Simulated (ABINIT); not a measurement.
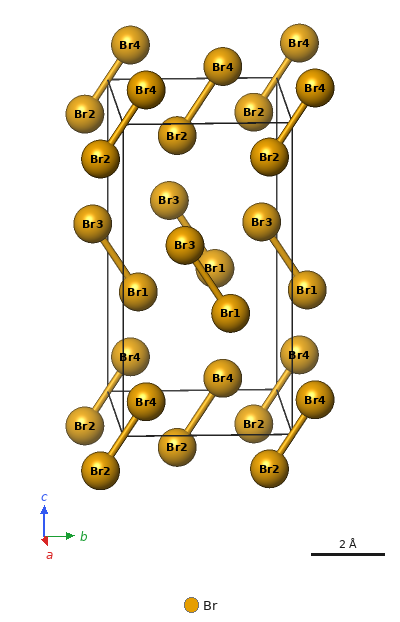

Figure 1. The input geometry (ball-and-stick view of the cell 2 times as large as that of the calculation, set on its symmetry axes, seen at an oblique angle; atoms are numbered from 1 in the order of the input). An atom can appear more than once, as a periodic image.

## Effective mass calculation of Br (part 1 of 2)

The run: effective mass calculation of Br (Cmce, 4 atoms in the cell). Method and program: Kohn-Sham DFT of a periodic cell, PBEsol, PseudoDojo NC SR PBEsol v0.4.1 standard, no spin polarisation (ABINIT 10.8.3).

The structure derives from an entry of the Crystallography Open Database.

The input:
```
ndtset 3

pp_dirpath "./"
pseudos "Br.upf"

acell 3*1.0
rprim
     6.3556213886    -4.3889834107     0.0000000000
     6.3556213886     4.3889834107     0.0000000000
     0.0000000000     0.0000000000    16.4449636543
ntypat 1
znucl 35
natom 4
typat 1 1 1 1
chkprim 0
chksymtnons 0
tolsym 1.0e-6
xred
   0.3651000000   0.6349000000   0.3901000000
   0.1349000000   0.8651000000   0.8901000000
   0.6349000000   0.3651000000   0.6099000000
   0.8651000000   0.1349000000   0.1099000000

ecut 517.016339 eV

ixc -116133

occopt 1

nstep 80
diemac 6.0

iomode 3
prteig 0
prtebands 0

kptopt1 1
ngkpt1 5 5 2
nshiftk1 1
shiftk1 0.0 0.0 0.0
nband1 14
tolvrs1 1.0e-14
prtden1 1
prtwf1 0

kptopt2 0
nkpt2 2
kpt2
  -0.4000000000 0.4000000000 0.0
  0.0 0.0 0.0
istwfk2 2*1
nband2 20
getden2 1
kptopt3 0
nkpt3 2
kpt3
  -0.4000000000 0.4000000000 0.0
  0.0 0.0 0.0
istwfk3 2*1
nband3 20
getden3 1

iscf2 -2
nbdbuf2 2
tolwfr2 1.0e-20
nstep2 200

iscf3 -3
getwfk3 2
rfelfd3 2
rfdir3 1 1 1
nqpt3 1
qpt3 0.0 0.0 0.0
tolwfr3 1.0e-20
nbdbuf3 2
nstep3 200
efmas3 1
efmas_bands3 14 14 15 15
efmas_calc_dirs3 1
efmas_n_dirs3 5
efmas_dirs3
  1 0 0
  0 1 0
  0 0 1
  1 1 0
  1 1 1
efmas_ntheta3 100
prtwf3 0
prtden3 0
prtpot3 0
```

Run as:
```bash
abinit run.abi > log 2>&1
```

What the program printed:
```
.Version 10.8.3 of ABINIT
 DATASET    1 : space group Cm c a (# 64); Bravais oC (1-face-center ortho.)
================================================================================
 Values of the parameters that define the memory need for DATASET  1.
     intxc =       0    ionmov =       0      iscf =       7    lmnmax =       6
     lnmax =       6     mgfft =      72  mpssoang =       3    mqgrid =    3227
     natom =       4  nloc_mem =       1    nspden =       1   nspinor =       1
    nsppol =       1      nsym =       8    n1xccc =    2501    ntypat =       1
    occopt =       1   xclevel =       2
       mpw =        3643          nfft =       73728          nkpt =          18
================================================================================
================================================================================

 DATASET    2 : space group Cm c a (# 64); Bravais oC (1-face-center ortho.)
================================================================================
 Values of the parameters that define the memory need for DATASET  2.
     intxc =       0    ionmov =       0      iscf =      -2    lmnmax =       6
     lnmax =       6     mgfft =      72  mpssoang =       3    mqgrid =    3227
     natom =       4  nloc_mem =       1    nspden =       1   nspinor =       1
    nsppol =       1      nsym =       8    n1xccc =    2501    ntypat =       1
    occopt =       1   xclevel =       2
       mpw =        3669          nfft =       73728          nkpt =           2
================================================================================
================================================================================

 DATASET    3 : space group Cm c a (# 64); Bravais oC (1-face-center ortho.)
================================================================================
 Values of the parameters that define the memory need for DATASET  3 (RF).
     intxc =       0      iscf =      -3    lmnmax =      18     lnmax =       6
     mgfft =      72  mpssoang =       3    mqgrid =    3227     natom =       4
  nloc_mem =       1    nspden =       1   nspinor =       1    nsppol =       1
      nsym =       8    n1xccc =    2501    ntypat =       1    occopt =       1
   xclevel =       2
      nfft =       73728          nkpt =           2
================================================================================
================================================================================

--------------------------------------------------------------------------------
------------- Echo of variables that govern the present computation ------------
--------------------------------------------------------------------------------
 -outvars: echo values of preprocessed input variables --------
            acell      1.0000000000E+00  1.0000000000E+00  1.0000000000E+00 Bohr
              amu      7.99040000E+01
          chkprim           0
      chksymtnons           0
           diemac      6.00000000E+00
             ecut      1.90000000E+01 Hartree
           getden1          0
           getden2          1
           getden3          1
           getwfk1          0
           getwfk2          0
           getwfk3          2
             iscf1          7
             iscf2         -2
             iscf3         -3
              ixc     -116133
           jdtset        1    2    3
           kptopt1          1
           kptopt2          0
           kptopt3          0
         kptrlatt        5    0    0      0    5    0      0    0    2
          kptrlen1     3.28899273E+01
          kptrlen2     3.00000000E+01
          kptrlen3     3.00000000E+01
            natom           4
            nband1         14
            nband2         20
            nband3         20
           nbdbuf1          0
           nbdbuf2          2
           nbdbuf3          2
           ndtset           3
            ngfft          32      32      72
             nkpt1         18
             nkpt2          2
             nkpt3          2
             nqpt1          0
             nqpt2          0
             nqpt3          1
            nstep1         80
            nstep2        200
            nstep3        200
             nsym           8
           ntypat           1
        optdriver1          0
        optdriver2          0
        optdriver3          1
           prtden1          1
           prtden2          1
           prtden3          0
        prtebands           0
           prteig           0
            prtwf1          0
            prtwf2          1
            prtwf3          0
           rfelfd1          0
           rfelfd2          0
           rfelfd3          2
            rprim      6.3556213886E+00 -4.3889834107E+00  0.0000000000E+00
                       6.3556213886E+00  4.3889834107E+00  0.0000000000E+00
                       0.0000000000E+00  0.0000000000E+00  1.6444963654E+01
           shiftk1     0.00000000E+00  0.00000000E+00  0.00000000E+00
           shiftk2     5.00000000E-01  5.00000000E-01  5.00000000E-01
           shiftk3     5.00000000E-01  5.00000000E-01  5.00000000E-01
          spgroup          64
           tolsym      1.00000000E-06
           tolvrs1     1.00000000E-14
           tolvrs2     0.00000000E+00
           tolvrs3     0.00000000E+00
           tolwfr1     0.00000000E+00
           tolwfr2     1.00000000E-20
           tolwfr3     1.00000000E-20
            typat      1  1  1  1
           useylm1          0
           useylm2          0
           useylm3          1
           xangst      3.3632499977E+00  6.2662398957E-01  3.3947672277E+00
                       3.3632499977E+00  1.6959260088E+00  7.7459172247E+00
                       3.3632499977E+00 -6.2662398957E-01  5.3075327664E+00
                       3.3632499977E+00 -1.6959260088E+00  9.5638276935E-01
            xcart      6.3556213886E+00  1.1841477242E+00  6.4151803215E+00
                       6.3556213886E+00  3.2048356865E+00  1.4637662149E+01
                       6.3556213886E+00 -1.1841477242E+00  1.0029783333E+01
                       6.3556213886E+00 -3.2048356865E+00  1.8073015056E+00
             xred      3.6510000000E-01  6.3490000000E-01  3.9010000000E-01
                       1.3490000000E-01  8.6510000000E-01  8.9010000000E-01
                       6.3490000000E-01  3.6510000000E-01  6.0990000000E-01
                       8.6510000000E-01  1.3490000000E-01  1.0990000000E-01
            znucl       35.00000

================================================================================

 chkinp: Checking input parameters for consistency, jdtset=   1.

 chkinp: Checking input parameters for consistency, jdtset=   2.

 chkinp: Checking input parameters for consistency, jdtset=   3.

================================================================================
== DATASET  1 ==================================================================

--- !DatasetInfo
iteration_state: {dtset: 1, }
dimensions: {natom: 4, nkpt: 18, mband: 14, nsppol: 1, nspinor: 1, nspden: 1, mpw: 3643, }
cutoff_energies: {ecut:  19.0, pawecutdg:  -1.0, }
electrons: {nelect:   2.80000000E+01, charge:   0.00000000E+00, occopt:   1.00000000E+00, tsmear:   1.00000000E-02, }
meta: {optdriver: 0, ionmov: 0, optcell: 0, iscf: 7, paral_kgb: 0, }
...

 Real(R)+Recip(G) space primitive vectors, cartesian coordinates (Bohr,Bohr^-1):
 R(1)=  6.3556214 -4.3889834  0.0000000  G(1)=  0.0786705 -0.1139216  0.0000000
 R(2)=  6.3556214  4.3889834  0.0000000  G(2)=  0.0786705  0.1139216  0.0000000
 R(3)=  0.0000000  0.0000000 16.4449637  G(3)=  0.0000000  0.0000000  0.0608089
 Unit cell volume ucvol=  9.1745521E+02 bohr^3
 Angles (23,13,12)=  9.00000000E+01  9.00000000E+01  6.92553688E+01 degrees

 getcut: wavevector=  0.0000  0.0000  0.0000  ngfft=  32  32  72
         ecut(hartree)=     19.000   => boxcut(ratio)=   2.11195

--- Pseudopotential description ------------------------------------------------
- pspini: atom type   1  psp file is ./Br.upf
  35.00000   7.00000  180301                  znucl, zion, pspdat
12 -116133 2 -1 1098                          pspcod,pspxc,lmax,lloc,mmax
     nproj     2     2     2

   1.22632461E+03                                ecore*ucvol(ha*bohr**3)
--------------------------------------------------------------------------------

================================================================================

--- !BeginCycle
iteration_state: {dtset: 1, }
solver: {iscf: 7, nstep: 80, nline: 4, wfoptalg: 0, }
tolerances: {tolvrs: 1.00E-14, }
...

     iter   Etot(hartree)      deltaE(h)  residm     vres2
 ETOT  1  -62.805763962363    -6.281E+01 2.125E-02 1.338E+01
 ETOT  2  -62.851516745412    -4.575E-02 8.009E-05 1.043E+00
 ETOT  3  -62.851764163592    -2.474E-04 1.060E-05 6.345E-02
 ETOT  4  -62.851786018581    -2.185E-05 6.737E-07 1.315E-02
 ETOT  5  -62.851788972675    -2.954E-06 1.113E-07 3.208E-04
 ETOT  6  -62.851789072662    -9.999E-08 8.201E-09 6.722E-06
 ETOT  7  -62.851789076683    -4.020E-09 1.251E-09 5.825E-07
 ETOT  8  -62.851789077123    -4.406E-10 9.005E-11 2.091E-08
 ETOT  9  -62.851789077150    -2.656E-11 1.302E-11 8.702E-10
 ETOT 10  -62.851789077153    -2.970E-12 9.889E-13 1.565E-10
 ETOT 11  -62.851789077152     2.487E-13 1.367E-13 2.555E-12
 ETOT 12  -62.851789077153    -4.405E-13 1.133E-14 2.385E-13
 ETOT 13  -62.851789077152     6.466E-13 1.561E-15 4.096E-14
 ETOT 14  -62.851789077152     5.684E-14 1.329E-16 2.003E-15

 At SCF step   14       vres2   =  2.00E-15 < tolvrs=  1.00E-14 =>converged.

 Cartesian components of stress tensor (hartree/bohr^3)
  sigma(1 1)=  7.69636954E-06  sigma(3 2)=  0.00000000E+00
  sigma(2 2)=  2.56225166E-05  sigma(3 1)=  0.00000000E+00
  sigma(3 3)= -1.94963004E-05  sigma(2 1)=  0.00000000E+00

--- !ResultsGS
iteration_state: {dtset: 1, }
comment   : Summary of ground state results
lattice_vectors:
- [  6.3556214,  -4.3889834,   0.0000000, ]
- [  6.3556214,   4.3889834,   0.0000000, ]
- [  0.0000000,   0.0000000,  16.4449637, ]
lattice_lengths: [   7.72380,    7.72380,   16.44496, ]
lattice_angles: [ 90.000,  90.000,  69.255, ] # degrees, (23, 13, 12)
lattice_volume:   9.1745521E+02
convergence: {deltae:  5.684E-14, res2:  2.003E-15, residm:  1.329E-16, diffor: null, }
etotal    :  -6.28517891E+01
entropy   :   0.00000000E+00
fermie    :   6.56172682E-03
cartesian_stress_tensor: # hartree/bohr^3
- [  7.69636954E-06,   0.00000000E+00,   0.00000000E+00, ]
- [  0.00000000E+00,   2.56225166E-05,   0.00000000E+00, ]
- [  0.00000000E+00,   0.00000000E+00,  -1.94963004E-05, ]
pressure_GPa:  -1.3556E-01
xred      :
- [  3.6510E-01,   6.3490E-01,   3.9010E-01, Br]
- [  1.3490E-01,   8.6510E-01,   8.9010E-01, Br]
- [  6.3490E-01,   3.6510E-01,   6.0990E-01, Br]
- [  8.6510E-01,   1.3490E-01,   1.0990E-01, Br]
cartesian_forces: # hartree/bohr
- [ -2.18211587E-19,   6.25260730E-03,  -1.28426202E-02, ]
- [ -2.71572021E-19,  -6.25260730E-03,  -1.28426202E-02, ]
- [  1.37115287E-21,  -6.25260730E-03,   1.28426202E-02, ]
- [  4.88412456E-19,   6.25260730E-03,   1.28426202E-02, ]
force_length_stats: {min:   1.42838367E-02, max:   1.42838367E-02, mean:   1.42838367E-02, }
...

 Integrated electronic density in atomic spheres:
 ------------------------------------------------
 Atom  Sphere_radius  Integrated_density
    1        2.00000          4.14444088
    2        2.00000          4.14444088
    3        2.00000          4.14444088
    4        2.00000          4.14444088
================================================================================

 ----iterations are completed or convergence reached----

 Mean square residual over all n,k,spin=   13.301E-19; max=  13.288E-17
 reduced coordinates (array xred) for    4 atoms
       0.365100000000      0.634900000000      0.390100000000
       0.134900000000      0.865100000000      0.890100000000
       0.634900000000      0.365100000000      0.609900000000
       0.865100000000      0.134900000000      0.109900000000
 rms dE/dt=  1.2398E-01; max dE/dt=  2.1120E-01; dE/dt below (all hartree)
    1       0.027442589726     -0.027442589726      0.211196421678
    2      -0.027442589726      0.027442589726      0.211196421678
    3      -0.027442589726      0.027442589726     -0.211196421678
    4       0.027442589726     -0.027442589726     -0.211196421678

 cartesian coordinates (angstrom) at end:
    1      3.36324999769313     0.62662398956781     3.39476722769058
    2      3.36324999769313     1.69592600883030     7.74591722473055
    3      3.36324999769313    -0.62662398956781     5.30753276638936
    4      3.36324999769313    -1.69592600883030     0.95638276934939

 cartesian forces (hartree/bohr) at end:
    1     -0.00000000000000     0.00625260730291    -0.01284262015519
    2     -0.00000000000000    -0.00625260730291    -0.01284262015519
    3      0.00000000000000    -0.00625260730291     0.01284262015519
    4      0.00000000000000     0.00625260730291     0.01284262015519
 frms,max,avg= 8.2467770E-03 1.2842620E-02   0.000E+00  0.000E+00  0.000E+00 h/b

 cartesian forces (eV/Angstrom) at end:
    1     -0.00000000000000     0.32152199485150    -0.66039408064087
    2     -0.00000000000000    -0.32152199485150    -0.66039408064087
    3      0.00000000000000    -0.32152199485150     0.66039408064087
    4      0.00000000000000     0.32152199485150     0.66039408064087
 frms,max,avg= 4.2406632E-01 6.6039408E-01   0.000E+00  0.000E+00  0.000E+00 e/A
 length scales=  1.000000000000  1.000000000000  1.000000000000 bohr
              =  0.529177210544  0.529177210544  0.529177210544 angstroms
 Fermi (or HOMO) energy (hartree) =   0.00656   Average Vxc (hartree)=  -0.30252
 Eigenvalues (hartree) for nkpt=  18  k points:
 kpt#   1, nband= 14, wtk=  0.02000, kpt=  0.0000  0.0000  0.0000 (reduced coord)
  -0.58022   -0.56864   -0.47574   -0.45100   -0.17635   -0.13928   -0.07329   -0.07281
  -0.05489   -0.05343   -0.02810   -0.00637    0.00436    0.00597
 prteigrs : prtvol=0 or 1, do not print more k-points.

--- !EnergyTerms
iteration_state     : {dtset: 1, }
comment             : Components of total free energy in Hartree
kinetic             :  1.73531173687704E+01
hartree             :  8.74205779774706E+00
xc                  : -2.04381608759750E+01
Ewald energy        : -4.38990270690881E+01
psp_core            :  1.33665882895615E+00
local_psp           : -3.48727212066648E+01
non_local_psp       :  8.92628607910221E+00
total_energy        : -6.28517890771521E+01
total_energy_eV     : -1.71028430882932E+03
band_energy         : -5.55160534362938E+00
...

 Cartesian components of stress tensor (hartree/bohr^3)
  sigma(1 1)=  7.69636954E-06  sigma(3 2)=  0.00000000E+00
  sigma(2 2)=  2.56225166E-05  sigma(3 1)=  0.00000000E+00
  sigma(3 3)= -1.94963004E-05  sigma(2 1)=  0.00000000E+00

-Cartesian components of stress tensor (GPa)         [Pressure= -1.3556E-01 GPa]
- sigma(1 1)=  2.26435010E-01  sigma(3 2)=  0.00000000E+00
- sigma(2 2)=  7.53840465E-01  sigma(3 1)=  0.00000000E+00
- sigma(3 3)= -5.73600961E-01  sigma(2 1)=  0.00000000E+00

================================================================================
== DATASET  2 ==================================================================

--- !DatasetInfo
iteration_state: {dtset: 2, }
dimensions: {natom: 4, nkpt: 2, mband: 20, nsppol: 1, nspinor: 1, nspden: 1, mpw: 3669, }
cutoff_energies: {ecut:  19.0, pawecutdg:  -1.0, }
electrons: {nelect:   2.80000000E+01, charge:   0.00000000E+00, occopt:   1.00000000E+00, tsmear:   1.00000000E-02, }
meta: {optdriver: 0, ionmov: 0, optcell: 0, iscf: -2, paral_kgb: 0, }
...
```
